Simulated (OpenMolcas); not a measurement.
**Co⁴⁺: multiconfigurational calculation**

Co⁴⁺, among 2 point charges of −1.5 e at 1.94 Å, linear (D∞h), whose field is part of the energies. Computed at this level: state-averaged SS-CASPT2, IPEA shift 0.25, imaginary shift 0.1 hartree, closed shells 3s 3p correlated, active space 5 electrons in the shell 3d, basis ANO-RCC-VDZP, DKH2 scalar Hamiltonian, spin-orbit coupling by RASSI with atomic mean-field integrals (OpenMolcas).

Input:
```
&GATEWAY
Coord
1

Co 0.0 0.0 0.0
Basis=ANO-RCC-VDZP
Group=XYZ
NoMove
AngMom=0.0 0.0 0.0
AMFI
XField
1 Angstrom 0
0.000000 0.000000 1.940000 -1.500000
&SEWARD
&RASSCF
FileOrb=start.orb
Symmetry=1
Spin=6
nActEl=5 0 0
Inactive=3 6
Ras2=5 0
CIRoot=1 1 1
SDav=1
CIMx=300
Iter=120 100
PrWF=0.3
OrbListing=Nothing
MaxOrb=0
>>> COPY $Project.JobIph JOB001
&RASSCF
FileOrb=start.orb
Symmetry=1
Spin=4
nActEl=5 0 0
Inactive=3 6
Ras2=5 0
CIRoot=24 24 1
SDav=24
CIMx=300
Iter=120 100
PrWF=0.3
OrbListing=Nothing
MaxOrb=0
>>> COPY $Project.JobIph JOB002
&RASSCF
FileOrb=start.orb
Symmetry=1
Spin=2
nActEl=5 0 0
Inactive=3 6
Ras2=5 0
CIRoot=75 75 1
SDav=75
CIMx=300
Iter=120 100
PrWF=0.3
OrbListing=Nothing
MaxOrb=0
>>> COPY $Project.JobIph JOB003
&RASSI
NrOfJobIphs=3 1 24 75
1
1 2 3 4 5 6 7 8 9 10 11 12 13 14 15 16 17 18 19 20 21 22 23 24
1 2 3 4 5 6 7 8 9 10 11 12 13 14 15 16 17 18 19 20 21 22 23 24 25 26 27
28 29 30 31 32 33 34 35 36 37 38 39 40 41 42 43 44 45 46 47 48 49 50 51
52 53 54 55 56 57 58 59 60 61 62 63 64 65 66 67 68 69 70 71 72 73 74 75
IphNames
JOB001
JOB002
JOB003
EJob
SpinOrbit
DIPRint=1.0
SOCoupling=1000.0
Subsets=2
Property=9
'ANGMOM' 1 'ANGMOM' 2 'ANGMOM' 3 'MLTPL  1' 1 'MLTPL  1' 2 'MLTPL  1' 3
'AMFI' 1 'AMFI' 2 'AMFI' 3
SOProperty=3
'ANGMOM' 1 'ANGMOM' 2 'ANGMOM' 3
>>> COPY JOB001 $Project.JobIph
&CASPT2
Multistate=1 1
Frozen=2 3
IPEA=0.25
Imaginary=0.1
MaxIter=60
WThr=0.0 0.3 0.05
PrWF=0.5
NoMix
>>> COPY JOB002 $Project.JobIph
&CASPT2
Multistate=24 1 2 3 4 5 6 7 8 9 10 11 12 13 14 15 16 17 18 19 20 21 22
23 24
NoMult
Frozen=2 3
IPEA=0.25
Imaginary=0.1
MaxIter=60
WThr=0.0 0.3 0.05
PrWF=0.5
NoMix
>>> COPY JOB003 $Project.JobIph
&CASPT2
Multistate=75 1 2 3 4 5 6 7 8 9 10 11 12 13 14 15 16 17 18 19 20 21 22
23 24 25 26 27 28 29 30 31 32 33 34 35 36 37 38 39 40 41 42 43 44 45 46
47 48 49 50 51 52 53 54 55 56 57 58 59 60 61 62 63 64 65 66 67 68 69 70
71 72 73 74 75
NoMult
Frozen=2 3
IPEA=0.25
Imaginary=0.1
MaxIter=60
WThr=0.0 0.3 0.05
PrWF=0.5
NoMix
```

The file start.orb holds starting orbitals from an earlier step. A driver script formed the levels outside the program, from RASSI's spin-orbit matrix and the CASPT2 energies (for multi-state variants, the effective Hamiltonian), averaged over the components of each term or state. The log and the time are those of the CASPT2 step.

Hardware: 1 CPU thread, shared host.

The program's output (extracts):
```
--- CASPT2 ---
Orbital specifications:
      -----------------------

      Symmetry species                           1   2
                                                ag  au
      Frozen orbitals                            2   3
      Inactive orbitals                          1   3
      Active orbitals                            5   0
      Secondary orbitals                         7  13
      Deleted orbitals                           0   0
      Number of basis functions                 15  19
Type of calculation                        SS-CASPT2
      Fock operator                              state-specific
      IPEA shift                                 0.25
      Real shift                                 0.00
      Imaginary shift                            0.10
      The input orbitals will be transformed to quasi-canonical
Reference energy:       -1391.3089569860
      E2 (Non-variational):      -0.2478132285
      Shift correction:          -0.0000452570
      E2 (Variational):          -0.2478584855
      Total energy:           -1391.5568154715
      Residual norm:              0.0000001815
      Reference weight:           0.96916
      Contributions to the CASPT2 correlation energy
      Active & Virtual Only:         -0.0450102400
      One Inactive Excited:          -0.1309084875
      Two Inactive Excited:          -0.0718945010
::    CASPT2 Root  1     Total energy:  -1391.55681547
--- CASPT2 ---
Orbital specifications:
      -----------------------

      Symmetry species                           1   2
                                                ag  au
      Frozen orbitals                            2   3
      Inactive orbitals                          1   3
      Active orbitals                            5   0
      Secondary orbitals                         7  13
      Deleted orbitals                           0   0
      Number of basis functions                 15  19
Type of calculation                        SS-CASPT2
      Fock operator                              state-specific
      IPEA shift                                 0.25
      Real shift                                 0.00
      Imaginary shift                            0.10
      The input orbitals will be transformed to quasi-canonical
Reference energy:       -1391.1209021523
      E2 (Non-variational):      -0.2581987656
      Shift correction:          -0.0000510718
      E2 (Variational):          -0.2582498374
      Total energy:           -1391.3791519898
      Residual norm:              0.0000003829
      Reference weight:           0.96717
      Contributions to the CASPT2 correlation energy
      Active & Virtual Only:         -0.0477450693
      One Inactive Excited:          -0.1396024158
      Two Inactive Excited:          -0.0708512805
Reference energy:       -1391.1209021523
      E2 (Non-variational):      -0.2581987672
      Shift correction:          -0.0000510718
      E2 (Variational):          -0.2582498390
      Total energy:           -1391.3791519914
      Residual norm:              0.0000003829
      Reference weight:           0.96717
      Contributions to the CASPT2 correlation energy
      Active & Virtual Only:         -0.0477450678
      One Inactive Excited:          -0.1396024190
      Two Inactive Excited:          -0.0708512805
::    CASPT2 Root  1     Total energy:  -1391.37915199
::    CASPT2 Root  2     Total energy:  -1391.37915199
::    CASPT2 Root  3     Total energy:  -1391.37878315
::    CASPT2 Root  4     Total energy:  -1391.37877926
::    CASPT2 Root  5     Total energy:  -1391.37640385
::    CASPT2 Root  6     Total energy:  -1391.37640385
::    CASPT2 Root  7     Total energy:  -1391.37525965
::    CASPT2 Root  8     Total energy:  -1391.37525965
::    CASPT2 Root  9     Total energy:  -1391.37299916
::    CASPT2 Root 10     Total energy:  -1391.36636247
::    CASPT2 Root 11     Total energy:  -1391.36636247
::    CASPT2 Root 12     Total energy:  -1391.35931641
::    CASPT2 Root 13     Total energy:  -1391.34335641
::    CASPT2 Root 14     Total energy:  -1391.34334075
::    CASPT2 Root 15     Total energy:  -1391.33975737
::    CASPT2 Root 16     Total energy:  -1391.32894869
::    CASPT2 Root 17     Total energy:  -1391.32894869
::    CASPT2 Root 18     Total energy:  -1391.25924159
::    CASPT2 Root 19     Total energy:  -1391.25537584
::    CASPT2 Root 20     Total energy:  -1391.25537584
::    CASPT2 Root 21     Total energy:  -1391.25476796
::    CASPT2 Root 22     Total energy:  -1391.25476796
::    CASPT2 Root 23     Total energy:  -1391.24394790
::    CASPT2 Root 24     Total energy:  -1391.24395065
--- CASPT2 ---
Orbital specifications:
      -----------------------

      Symmetry species                           1   2
                                                ag  au
      Frozen orbitals                            2   3
      Inactive orbitals                          1   3
      Active orbitals                            5   0
      Secondary orbitals                         7  13
      Deleted orbitals                           0   0
      Number of basis functions                 15  19
Type of calculation                        SS-CASPT2
      Fock operator                              state-specific
      IPEA shift                                 0.25
      Real shift                                 0.00
      Imaginary shift                            0.10
      The input orbitals will be transformed to quasi-canonical
Reference energy:       -1391.0374331581
      E2 (Non-variational):      -0.2553999160
      Shift correction:          -0.0000491505
      E2 (Variational):          -0.2554490664
      Total energy:           -1391.2928822245
      Residual norm:              0.0000001973
      Reference weight:           0.96788
      Contributions to the CASPT2 correlation energy
      Active & Virtual Only:         -0.0445705718
      One Inactive Excited:          -0.1476585613
      Two Inactive Excited:          -0.0631707828
Reference energy:       -1391.0374063922
      E2 (Non-variational):      -0.2558583395
      Shift correction:          -0.0000490872
      E2 (Variational):          -0.2559074267
      Total energy:           -1391.2933138189
      Residual norm:              0.0000001876
      Reference weight:           0.96781
      Contributions to the CASPT2 correlation energy
      Active & Virtual Only:         -0.0446715834
      One Inactive Excited:          -0.1476862951
      Two Inactive Excited:          -0.0635004610
::    CASPT2 Root  1     Total energy:  -1391.29288222
::    CASPT2 Root  2     Total energy:  -1391.29331382
::    CASPT2 Root  3     Total energy:  -1391.29331379
::    CASPT2 Root  4     Total energy:  -1391.29317310
::    CASPT2 Root  5     Total energy:  -1391.29317310
::    CASPT2 Root  6     Total energy:  -1391.29313202
::    CASPT2 Root  7     Total energy:  -1391.29313346
::    CASPT2 Root  8     Total energy:  -1391.29271500
::    CASPT2 Root  9     Total energy:  -1391.29270725
::    CASPT2 Root 10     Total energy:  -1391.29230598
::    CASPT2 Root 11     Total energy:  -1391.29230189
::    CASPT2 Root 12     Total energy:  -1391.29268491
::    CASPT2 Root 13     Total energy:  -1391.29268491
::    CASPT2 Root 14     Total energy:  -1391.27931435
::    CASPT2 Root 15     Total energy:  -1391.27931435
::    CASPT2 Root 16     Total energy:  -1391.27976709
::    CASPT2 Root 17     Total energy:  -1391.27976177
::    CASPT2 Root 18     Total energy:  -1391.27534595
::    CASPT2 Root 19     Total energy:  -1391.27006298
::    CASPT2 Root 20     Total energy:  -1391.27008777
::    CASPT2 Root 21     Total energy:  -1391.27417023
::    CASPT2 Root 22     Total energy:  -1391.26613003
::    CASPT2 Root 23     Total energy:  -1391.26613003
::    CASPT2 Root 24     Total energy:  -1391.26328340
::    CASPT2 Root 25     Total energy:  -1391.26320202
::    CASPT2 Root 26     Total energy:  -1391.25472851
::    CASPT2 Root 27     Total energy:  -1391.25472886
::    CASPT2 Root 28     Total energy:  -1391.25393575
::    CASPT2 Root 29     Total energy:  -1391.25393483
::    CASPT2 Root 30     Total energy:  -1391.25267505
```

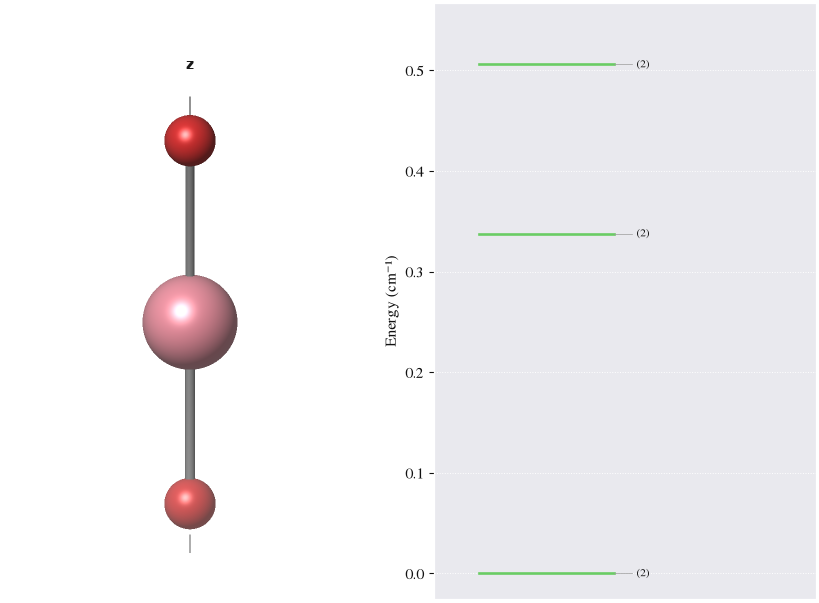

**Figure 1.** Co⁴⁺ (3d⁵) among 2 point charges of −1.5 e at 1.94 Å, arranged as: linear (D∞h), with its levels. Labels give the representation in O, Td, D4 or D3 as the site allows (double group for half-integer spin) where it could be assigned and, in brackets, the degeneracy; spin-free states, where drawn, share the zero of the spin-orbit levels. The ground level is a Kramers doublet, 100 % from states of spin multiplicity 6. Its principal g values are 0.00, 0.00 and 10.01, easy-axis. The next level lies at 0.34 cm⁻¹.

Key numbers:

- outcome: converged
- energy of the lowest spin-free term: −1391.55682 hartree
- energy of the lowest spin-orbit level: −1391.55707 hartree
- CASPT2 correlation energy: −0.2479 hartree
- largest spread among components of a term: 17.9 cm⁻¹
- lowest reference weight: 0.960
- wall time: 6 s

Remarks:

Caveats: point charges lack covalency, field too small at true ligand charges; small active space favours high spin, ground spin may be wrong.
